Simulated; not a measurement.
# A two-dimensional sheet of SnSeS: a line through an energy map

How does the energy of a two-dimensional sheet of SnSeS (3 atoms in the cell) vary with lattice constant a of the sheet (both vectors scaled alike), at thickness: height of S3 above Se1, all heights scaled alike = 3.217 Å?

Computed with an electronic-structure code (DFT PBE+D3(BJ), scalar-relativistic, plane waves, PAW, unless a step's input says otherwise).

17 further runs of the same task are left out: 17 set aside as unsound or not needed.

## (1) Starting point

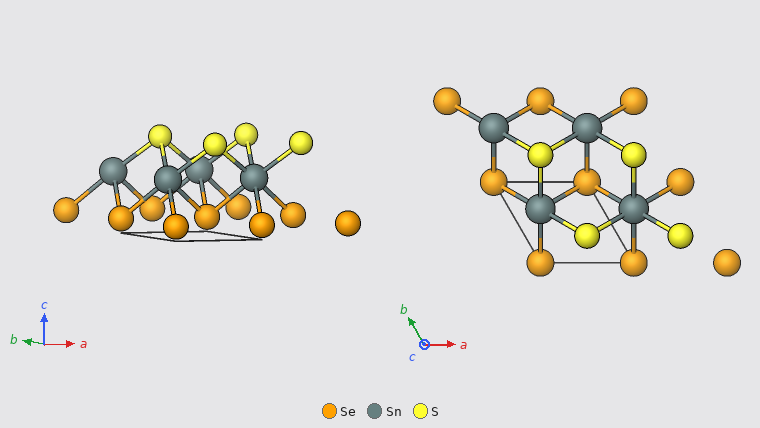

Start, viewed from the side (left, normal up) and from above (right); selenium orange, tin teal, sulfur yellow; 2×2 surface cells, with atoms on the cell's edges repeated; the outline under the slab is one cell, and the vacuum is left out.

Coordinates:

```
CELL_PARAMETERS angstrom
3.55800 0.00000 0.00000
-1.77900 3.08132 0.00000
0.00000 0.00000 32.14578
ATOMIC_POSITIONS crystal
Se 0.00000 0.00000 0.44990
Sn 0.33333 0.66667 0.50249
S 0.66667 0.33333 0.54997
```

This is the geometry of the first run shown, built on a cell relaxed beforehand with the same method.

## (2) Plan of the line

Atoms count from 1 in the order of the input.

The lattice constant and the thickness of a sheet are varied, nothing relaxed.

- lattice constant a of the sheet (both vectors scaled alike): 7 values from 3.558 to 3.932 Å
- thickness: height of S3 above Se1, all heights scaled alike: 7 values from 2.883 to 3.284 Å

Nothing else is relaxed. Points are written as (first, second).

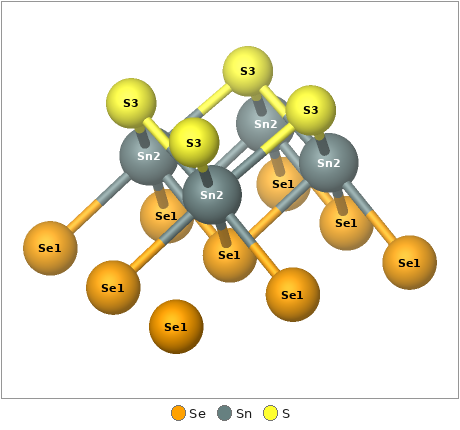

The geometry at (3.558 Å, 3.217 Å).

## (3) Grid point (3.558 Å, 3.217 Å)

Along c the cell is not periodic, so the sheet has no images above or below.

Input file input.yaml:

```yaml
crystal:
  lattice:
    - [3.558, 0.0, 0.0]
    - [-1.779, 3.0813183867, 0.0]
    - [0.0, 0.0, 32.1457782721]
  atoms:
    - { symbol: Se, position: [0.0, 0.0, 0.4498985824] }
    - { symbol: Sn, position: [0.3333333333, 0.6666666667, 0.5024903733] }
    - { symbol: S, position: [0.6666666667, 0.3333333333, 0.5499739321] }
  periodic: [true, true, false]
basis:
  ecutwfc: 420
kpoints:
  mp_grid: { grid: [9, 9, 1] }
hamiltonian:
  xc: pbe
  dispersion: d3bj
scf:
  occupations: { method: gaussian, width: 0.02 }
output:
  forces: true
  stress: true
  eigenvalues: true
```

Launch:

```
> dft run input.yaml --threads 1 --pin off --max-ram 3072MiB --backend cpu --events-out ev --progress --plain --runs-dir out
```

The log of the run, shortened:

```text
Warning: RAYON_NUM_THREADS=1 ignored (pool sized by the plan → 1); use --threads N
[...]
Pseudopotentials: kind: paw
Pseudopotential: Se, paw, valence charge 16, recommended cutoff 420 eV (normal), Se.paw
Pseudopotential: Sn, paw, valence charge 14, recommended cutoff 420 eV (normal), Sn.paw
Pseudopotential: S, paw, valence charge 6, recommended cutoff 420 eV (normal), S.paw
Functional definition: PBE
[...]
Crystal: 3 atoms, lattice volume = 352.425 Å³
Basis set: ecut = 420 eV, 6797 PW (Γ), exchange–correlation on 48×48×432 points (8 copies of the dense FFT grid, shifted against one another)
Bands: 22, of which v1, the nominal top of the filled ones, is band 18 counted from 1 (17 counted from 0)
Symmetry: 6 space group operations
Space group: P3m1 (ITA 156), of the structure as read, at distance tolerance 7.1e-5 Å
k-points: 12 of 81 (time reversal used)
[...]
SCF iter   1: F=—  HF=-12396.934674 eV  |F-HF|=—  |Δ(HF+E_count)|=         —  Δρ=1.52e-3  dr2=9.12e-2  ethr=1.77e-3  ⟨swp⟩=16.4  Hψ=2264  notcnv=0
[...]
SCF iter   9: F=-12396.926738 eV  HF=-12396.926738 eV  |F-HF|=5.21e-8  |Δ(HF+E_count)|=   3.28e-8  Δρ=1.29e-6  dr2=5.88e-9  ethr=1.78e-10  ⟨swp⟩=5.4  Hψ=1012  notcnv=0
[...]
SCF converged after 9 iterations
Free energy (F): -12396.926738 eV
[...]
E sigma→0 (E₀):  -12396.926738 eV
Fermi energy:    -5.140724 eV
[...]
--- Forces (eV/Å), atoms counted from 1 ---
  atom   1  Se     0.00000000    -0.00000000     0.09396129
  atom   2  Sn    -0.00000000    -0.00000000    -0.06614751
  atom   3  S      0.00000000     0.00000000    -0.02777919
[...]
--- 2D stress c σ (N/m, compression-positive) ---
        5.305892       0.000000       0.000000
       -0.000000       5.305892       0.000000
        0.000000       0.000000       0.000000
  P = ½ c Tr σ = 5.3059 N/m
--- Band table (eV; the first three rows and the last of 12) ---
  k-point 0: bands = ["-52.5373", "-52.5332", "-52.5332", "-52.5147", "-52.5147", "-27.1552", "-27.1552", "-27.0873", "-27.0594", "-27.0594", "-20.1048", "-18.5409", "-11.9788", "-7.7758", "-6.5701", "-6.5701", "-5.4256", "-5.4256", "-3.6116", "-1.9301", "-0.4949", "-0.4949"]
[...]
  ° read free of the cell's end (the report's vacuum.weakly_bound_levels)
```

It took 12 s on 1 thread of Arm Neoverse V2, shared host; peak memory 0.47 GiB.

From the log: gap on the mesh 0.57 eV (a mesh can miss band crossings, so it may be none).

## (4) Grid point (3.620 Å, 3.217 Å)

input.yaml: that of step 3 with these lines changed.

```diff
@@ -2,4 +2,4 @@
   lattice:
-    - [3.558, 0.0, 0.0]
-    - [-1.779, 3.0813183867, 0.0]
+    - [3.62, 0.0, 0.0]
+    - [-1.81, 3.1350119617, 0.0]
     - [0.0, 0.0, 32.1457782721]
```

Launch:

```
> dft run input.yaml --threads 1 --pin off --max-ram 3072MiB --backend cpu --events-out ev --progress --plain --runs-dir out
```

The log of the run, shortened:

```text
[...]
SCF converged after 8 iterations
Free energy (F): -12397.024192 eV
[...]
E sigma→0 (E₀):  -12397.024192 eV
Fermi energy:    -5.304226 eV
[...]
--- Forces (eV/Å), atoms counted from 1 ---
  atom   1  Se     0.00000000    -0.00000000     0.31198954
  atom   2  Sn     0.00000000    -0.00000000    -0.06006518
  atom   3  S      0.00000000     0.00000000    -0.25185921
[...]
--- 2D stress c σ (N/m, compression-positive) ---
        2.870391       0.000000       0.000000
        0.000000       2.870391       0.000000
        0.000000       0.000000       0.000000
  P = ½ c Tr σ = 2.8704 N/m
--- Band table (eV; the first three rows and the last of 12) ---
  k-point 0: bands = ["-52.5979", "-52.5960", "-52.5960", "-52.5848", "-52.5848", "-27.1971", "-27.1971", "-27.1379", "-27.1158", "-27.1158", "-19.9047", "-18.4232", "-11.9072", "-7.6737", "-6.6924", "-6.6924", "-5.6201", "-5.6201", "-3.8993", "-2.1899", "-0.7532", "-0.7532"]
[...]
  ° read free of the cell's end (the report's vacuum.weakly_bound_levels)
```

Wall time 12 s (1 thread of Arm Neoverse V2, shared host); peak memory 0.49 GiB.

This gives gap on the mesh 0.63 eV (a mesh can miss band crossings, so it may be none).

## (5) Changing settings: ecutwfc 600 eV

input.yaml: that of step 4 with these lines changed.

```diff
@@ -11,3 +11,3 @@
 basis:
-  ecutwfc: 420
+  ecutwfc: "600 eV"
 kpoints:
@@ -21,3 +21,3 @@
   forces: true
+  eigenvalues: true
   stress: true
-  eigenvalues: true
```

Launch:

```
> dft run input.yaml --threads 1 --pin off --max-ram 3072MiB --backend cpu --events-out ev --progress --plain --runs-dir out
```

The log of the run, shortened:

```text
Warning: RAYON_NUM_THREADS=1 ignored (pool sized by the plan → 1); use --threads N
[...]
Pseudopotentials: kind: paw
Pseudopotential: Se, paw, valence charge 16, recommended cutoff 420 eV (normal), Se.paw
Pseudopotential: Sn, paw, valence charge 14, recommended cutoff 420 eV (normal), Sn.paw
Pseudopotential: S, paw, valence charge 6, recommended cutoff 420 eV (normal), S.paw
Functional definition: PBE
[...]
Crystal: 3 atoms, lattice volume = 364.814 Å³
Basis set: ecut = 600 eV, 12219 PW (Γ), exchange–correlation on 60×60×540 points (8 copies of the dense FFT grid, shifted against one another)
Bands: 22, of which v1, the nominal top of the filled ones, is band 18 counted from 1 (17 counted from 0)
Symmetry: 6 space group operations
Space group: P3m1 (ITA 156), of the structure as read, at distance tolerance 7.1e-5 Å
k-points: 12 of 81 (time reversal used)
[...]
SCF iter   1: F=—  HF=-12397.036654 eV  |F-HF|=—  |Δ(HF+E_count)|=         —  Δρ=1.46e-3  dr2=8.57e-2  ethr=1.77e-3  ⟨swp⟩=16.8  Hψ=2272  notcnv=0
[...]
SCF iter   9: F=-12397.027416 eV  HF=-12397.027416 eV  |F-HF|=1.10e-8  |Δ(HF+E_count)|=   1.08e-7  Δρ=1.52e-6  dr2=1.15e-8  ethr=8.17e-11  ⟨swp⟩=5.0  Hψ=899  notcnv=0
[...]
SCF converged after 9 iterations
Free energy (F): -12397.027416 eV
[...]
E sigma→0 (E₀):  -12397.027416 eV
Fermi energy:    -5.304275 eV
[...]
--- Forces (eV/Å), atoms counted from 1 ---
  atom   1  Se     0.00000000    -0.00000000     0.31384406
  atom   2  Sn     0.00000000    -0.00000000    -0.05999079
  atom   3  S      0.00000000     0.00000000    -0.25380816
[...]
--- 2D stress c σ (N/m, compression-positive) ---
        2.861717       0.000000       0.000000
        0.000000       2.861717       0.000000
        0.000000       0.000000       0.000000
  P = ½ c Tr σ = 2.8617 N/m
--- Band table (eV; the first three rows and the last of 12) ---
[... band rows left out ...]
[...]
  ° read free of the cell's end (the report's vacuum.weakly_bound_levels)
```

Wall time 23 s (1 thread of Arm Neoverse V2, shared host); peak memory 0.66 GiB.

```
    run     ending  energy change  gap (eV)  force (eV/Å)  cycles  time
 step 4  converged              0      0.63          0.31       8  12 s
variant  converged  -1.1 meV/atom      0.63          0.31       9  23 s
```

Changing the cutoff moves the energy by -1.1 meV/atom. More plane waves (600 against 420 eV) lower the energy, so the reference carries about that much basis error. Cost: 9 SCF cycles against 8, 23 s against 12 s.

## (6) The run at (3.683 Å, 3.217 Å)

input.yaml: that of step 4 with these lines changed.

```diff
@@ -2,4 +2,4 @@
   lattice:
-    - [3.62, 0.0, 0.0]
-    - [-1.81, 3.1350119617, 0.0]
+    - [3.683, 0.0, 0.0]
+    - [-1.8415, 3.1895715622, 0.0]
     - [0.0, 0.0, 32.1457782721]
```

Launch:

```
> dft run input.yaml --threads 1 --pin off --max-ram 3072MiB --backend cpu --events-out ev --progress --plain --runs-dir out
```

The log of the run, shortened:

```text
Warning: RAYON_NUM_THREADS=1 ignored (pool sized by the plan → 1); use --threads N
[...]
Pseudopotentials: kind: paw
Pseudopotential: Se, paw, valence charge 16, recommended cutoff 420 eV (normal), Se.paw
Pseudopotential: Sn, paw, valence charge 14, recommended cutoff 420 eV (normal), Sn.paw
Pseudopotential: S, paw, valence charge 6, recommended cutoff 420 eV (normal), S.paw
Functional definition: PBE
[...]
Crystal: 3 atoms, lattice volume = 377.623 Å³
Basis set: ecut = 420 eV, 7355 PW (Γ), exchange–correlation on 50×50×432 points (8 copies of the dense FFT grid, shifted against one another)
Bands: 22, of which v1, the nominal top of the filled ones, is band 18 counted from 1 (17 counted from 0)
Symmetry: 6 space group operations
Space group: P3m1 (ITA 156), of the structure as read, at distance tolerance 7.2e-5 Å
k-points: 12 of 81 (time reversal used)
[...]
SCF iter   1: F=—  HF=-12397.077350 eV  |F-HF|=—  |Δ(HF+E_count)|=         —  Δρ=1.44e-3  dr2=8.48e-2  ethr=1.77e-3  ⟨swp⟩=16.3  Hψ=2188  notcnv=0
[...]
SCF iter   8: F=-12397.068768 eV  HF=-12397.068769 eV  |F-HF|=2.72e-8  |Δ(HF+E_count)|=   2.87e-8  Δρ=3.10e-6  dr2=7.35e-8  ethr=2.78e-10  ⟨swp⟩=9.6  Hψ=1679  notcnv=0
[...]
SCF converged after 8 iterations
Free energy (F): -12397.068768 eV
[...]
E sigma→0 (E₀):  -12397.068768 eV
Fermi energy:    -5.456366 eV
[...]
--- Forces (eV/Å), atoms counted from 1 ---
  atom   1  Se     0.00000000    -0.00000000     0.50479428
  atom   2  Sn     0.00000000    -0.00000000    -0.05737581
  atom   3  S     -0.00000000     0.00000000    -0.44732989
[...]
--- 2D stress c σ (N/m, compression-positive) ---
        0.781396       0.000000       0.000000
        0.000000       0.781396       0.000000
        0.000000       0.000000       0.000000
  P = ½ c Tr σ = 0.7814 N/m
--- Band table (eV; the first three rows and the last of 12) ---
[... band rows left out ...]
[...]
  ° read free of the cell's end (the report's vacuum.weakly_bound_levels)
```

Wall time 11 s (1 thread of Arm Neoverse V2, shared host); peak memory 0.49 GiB.

Read from this run: gap on the mesh 0.68 eV (a mesh can miss band crossings, so it may be none).

## (7) Grid point (3.745 Å, 3.217 Å)

input.yaml: that of step 6 with these lines changed.

```diff
@@ -2,4 +2,4 @@
   lattice:
-    - [3.683, 0.0, 0.0]
-    - [-1.8415, 3.1895715622, 0.0]
+    - [3.745, 0.0, 0.0]
+    - [-1.8725, 3.2432651372, 0.0]
     - [0.0, 0.0, 32.1457782721]
```

Launch:

```
> dft run input.yaml --threads 1 --pin off --max-ram 3072MiB --backend cpu --events-out ev --progress --plain --runs-dir out
```

The log of the run, shortened:

```text
[...]
SCF converged after 8 iterations
Free energy (F): -12397.066034 eV
[...]
E sigma→0 (E₀):  -12397.066034 eV
Fermi energy:    -5.592980 eV
[...]
--- Forces (eV/Å), atoms counted from 1 ---
  atom   1  Se     0.00000000     0.00000000     0.66868793
  atom   2  Sn    -0.00000000     0.00000000    -0.05737141
  atom   3  S      0.00000000    -0.00000000    -0.61127732
[...]
--- 2D stress c σ (N/m, compression-positive) ---
       -0.946327      -0.000000       0.000000
       -0.000000      -0.946327      -0.000000
        0.000000       0.000000       0.000000
  P = ½ c Tr σ = -0.9463 N/m
--- Band table (eV; the first three rows and the last of 12) ---
  k-point 0: bands = ["-52.7076", "-52.7076", "-52.7044", "-52.7044", "-52.7027", "-27.2803", "-27.2803", "-27.2386", "-27.2238", "-27.2238", "-19.5346", "-18.2112", "-11.7909", "-7.4863", "-6.8924", "-6.8924", "-5.9534", "-5.9534", "-4.4463", "-2.6665", "-1.2183", "-1.2183"]
[...]
```

Wall time 12 s (1 thread of Arm Neoverse V2, shared host); peak memory 0.51 GiB.

From the log: gap on the mesh 0.72 eV; ionisation potential 6.13 eV (top face), 5.78 eV (bottom face); electron affinity 5.41 eV (top face), 5.06 eV (bottom face).

## (8) The run at (3.870 Å, 3.217 Å)

input.yaml: that of step 7 with these lines changed.

```diff
@@ -2,4 +2,4 @@
   lattice:
-    - [3.745, 0.0, 0.0]
-    - [-1.8725, 3.2432651372, 0.0]
+    - [3.87, 0.0, 0.0]
+    - [-1.935, 3.3515183127, 0.0]
     - [0.0, 0.0, 32.1457782721]
```

Launch:

```
> dft run input.yaml --threads 1 --pin off --max-ram 3072MiB --backend cpu --events-out ev --progress --plain --runs-dir out
```

The log of the run, shortened:

```text
Warning: RAYON_NUM_THREADS=1 ignored (pool sized by the plan → 1); use --threads N
[...]
Pseudopotentials: kind: paw
Pseudopotential: Se, paw, valence charge 16, recommended cutoff 420 eV (normal), Se.paw
Pseudopotential: Sn, paw, valence charge 14, recommended cutoff 420 eV (normal), Sn.paw
Pseudopotential: S, paw, valence charge 6, recommended cutoff 420 eV (normal), S.paw
Functional definition: PBE
[...]
Crystal: 3 atoms, lattice volume = 416.943 Å³
Basis set: ecut = 420 eV, 8231 PW (Γ), exchange–correlation on 54×54×432 points (8 copies of the dense FFT grid, shifted against one another)
Bands: 22, of which v1, the nominal top of the filled ones, is band 18 counted from 1 (17 counted from 0)
Symmetry: 6 space group operations
Space group: P3m1 (ITA 156), of the structure as read, at distance tolerance 7.5e-5 Å
k-points: 12 of 81 (time reversal used)
[...]
SCF iter   1: F=—  HF=-12396.954392 eV  |F-HF|=—  |Δ(HF+E_count)|=         —  Δρ=1.49e-3  dr2=1.00e-1  ethr=1.77e-3  ⟨swp⟩=15.2  Hψ=2118  notcnv=0
[...]
SCF iter   8: F=-12396.944126 eV  HF=-12396.944126 eV  |F-HF|=1.81e-8  |Δ(HF+E_count)|=   3.77e-7  Δρ=9.11e-7  dr2=4.20e-9  ethr=2.78e-10  ⟨swp⟩=9.3  Hψ=1291  notcnv=0
[...]
SCF converged after 8 iterations
Free energy (F): -12396.944126 eV
[...]
E sigma→0 (E₀):  -12396.944126 eV
Fermi energy:    -5.833262 eV
[...]
--- Forces (eV/Å), atoms counted from 1 ---
  atom   1  Se     0.00000000     0.00000000     0.93055528
  atom   2  Sn    -0.00000000    -0.00000000    -0.06236410
  atom   3  S     -0.00000000     0.00000000    -0.86818619
[...]
--- 2D stress c σ (N/m, compression-positive) ---
       -3.612678       0.000000       0.000000
        0.000000      -3.612678       0.000000
        0.000000       0.000000       0.000000
  P = ½ c Tr σ = -3.6127 N/m
--- Band table (eV; the first three rows and the last of 12) ---
[... band rows left out ...]
[...]
```

Run time: 12 s. Hardware: 1 thread of Arm Neoverse V2, shared host; peak memory 0.52 GiB.

This gives gap on the mesh 0.77 eV; ionisation potential 6.40 eV (top face), 6.04 eV (bottom face); electron affinity 5.63 eV (top face), 5.27 eV (bottom face).

## (9) The run at (3.932 Å, 3.217 Å)

input.yaml: that of step 8 with these lines changed.

```diff
@@ -2,4 +2,4 @@
   lattice:
-    - [3.87, 0.0, 0.0]
-    - [-1.935, 3.3515183127, 0.0]
+    - [3.932, 0.0, 0.0]
+    - [-1.966, 3.4052118877, 0.0]
     - [0.0, 0.0, 32.1457782721]
@@ -23 +23,5 @@
   eigenvalues: true
+  write_density: true
+  write_potential: true
+  elf: true
+  volumetric_format: npy
```

Launch:

```
> dft run input.yaml --threads 1 --pin off --max-ram 3072MiB --backend cpu --events-out ev --progress --plain --runs-dir out
```

The log of the run, shortened:

```text
Warning: RAYON_NUM_THREADS=1 ignored (pool sized by the plan → 1); use --threads N
[...]
Pseudopotentials: kind: paw
Pseudopotential: Se, paw, valence charge 16, recommended cutoff 420 eV (normal), Se.paw
Pseudopotential: Sn, paw, valence charge 14, recommended cutoff 420 eV (normal), Sn.paw
Pseudopotential: S, paw, valence charge 6, recommended cutoff 420 eV (normal), S.paw
Functional definition: PBE
[...]
Crystal: 3 atoms, lattice volume = 430.409 Å³
Basis set: ecut = 420 eV, 8507 PW (Γ), exchange–correlation on 54×54×432 points (8 copies of the dense FFT grid, shifted against one another)
Bands: 22, of which v1, the nominal top of the filled ones, is band 18 counted from 1 (17 counted from 0)
Symmetry: 6 space group operations
Space group: P3m1 (ITA 156), of the structure as read, at distance tolerance 7.6e-5 Å
k-points: 12 of 81 (time reversal used)
[...]
SCF iter   1: F=—  HF=-12396.847590 eV  |F-HF|=—  |Δ(HF+E_count)|=         —  Δρ=1.51e-3  dr2=1.05e-1  ethr=1.77e-3  ⟨swp⟩=14.6  Hψ=2021  notcnv=0
[...]
SCF iter   8: F=-12396.836289 eV  HF=-12396.836289 eV  |F-HF|=6.48e-8  |Δ(HF+E_count)|=   3.24e-7  Δρ=1.98e-6  dr2=3.00e-8  ethr=2.78e-10  ⟨swp⟩=16.2  Hψ=2499  notcnv=0
[...]
WARN: The input density's exchange-correlation potential varies sharply where the density is thin. Do not read a vacuum level from v_tot or v_xc, or from such a field of the output density. On a cell that repeats whose density bears no net charge and no dipole along the vacuum's axis use [...]
SCF converged after 8 iterations
Free energy (F): -12396.836289 eV
[...]
E sigma→0 (E₀):  -12396.836289 eV
Fermi energy:    -5.936781 eV
[...]
--- Forces (eV/Å), atoms counted from 1 ---
  atom   1  Se     0.00000000     0.00000000     1.03069558
  atom   2  Sn    -0.00000000    -0.00000000    -0.06631710
  atom   3  S     -0.00000000     0.00000000    -0.96439417
[...]
--- 2D stress c σ (N/m, compression-positive) ---
       -4.601059       0.000000       0.000000
       -0.000000      -4.601059      -0.000000
        0.000000       0.000000       0.000000
  P = ½ c Tr σ = -4.6011 N/m
--- Band table (eV; the first three rows and the last of 12) ---
[... band rows left out ...]
[...]
```

Run time: 15 s. Hardware: 1 thread of Arm Neoverse V2, shared host; peak memory 0.52 GiB.

Read from this run: gap on the mesh 0.79 eV; ionisation potential 6.51 eV (top face), 6.14 eV (bottom face); electron affinity 5.73 eV (top face), 5.36 eV (bottom face).

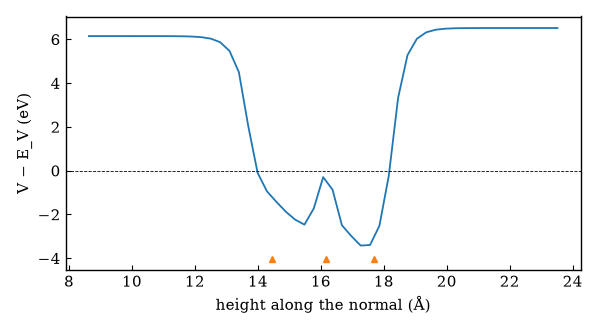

Plane-averaged electrostatic potential energy of an electron across the slab, counted from the valence-band top; triangles mark the atomic planes. The flat parts are the vacuum levels.

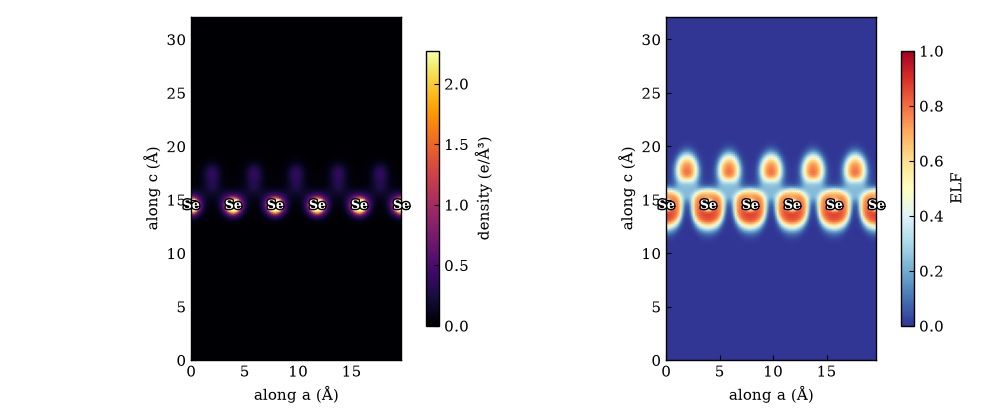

Density (left) and ELF (right) in a lattice plane of the grid's cell (edges 3.93 and 32.15 Å, at 0.000 of the third edge), which holds Se. Only atoms in the plane are labelled; the density scale stops at 2.27 e/Å³. Both are smooth fields of the valence electrons: close to the nuclei they are not physical.

Outside the cores ELF peaks at 0.94 beside S, off the lines to its neighbours, 0.9 Å from S; 0.88 in the shell around S, 0.9 Å from S; 0.87 beside Se, off the lines to its neighbours, 0.9 Å from Se.

## (10) Results

| lattice constant a of the sheet (both vectors scaled alike) (Å) | step | energy (meV/atom) | slope (meV/atom per Å) | band gap on the k-mesh (eV) |
| --- | --- | --- | --- | --- |
| 3.558 | 3 | 47 | −680 | 0.57 |
| 3.620 | 4 | 15 | −374 | 0.63 |
| 3.683 | 6 | 0 | −104 | 0.68 |
| 3.745 | 7 | 0.9 | 128 | 0.72 |
| 3.808 | – | 16 | 331 | 0.75 |
| 3.870 | 8 | 42 | 504 | 0.77 |
| 3.932 | 9 | 77 | 652 | 0.79 |

Energies count from the lowest point of the line. Rows without a step come from runs not printed here or follow by symmetry. Slopes come from the forces (and the stress, where the cell changes), not from differences of energies.

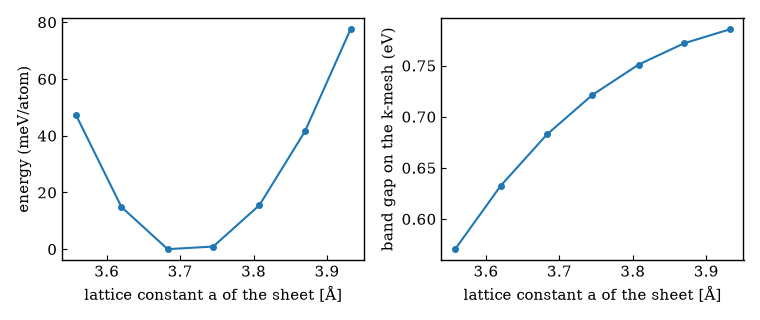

Energy and band gap on the k-mesh along the line.

```
                                             run        outcome
step 5, run with ecutwfc 600 eV (against step 4)  -1.1 meV/atom
```

Along the line the energy is lowest at 3.683 Å. Energies and slopes round the minimum, fitted together, put the minimum at 3.7097 Å, with a curvature of about 3800 meV/atom per Å². The highest point computed, at 3.932 Å, lies 77 meV/atom above the lowest. This is one cut through a surface in two coordinates; the map's lowest point lies off it.

The gaps are Kohn-Sham values of a semilocal functional, not quasiparticle or optical gaps. Such gaps usually fall short of the measured ones.
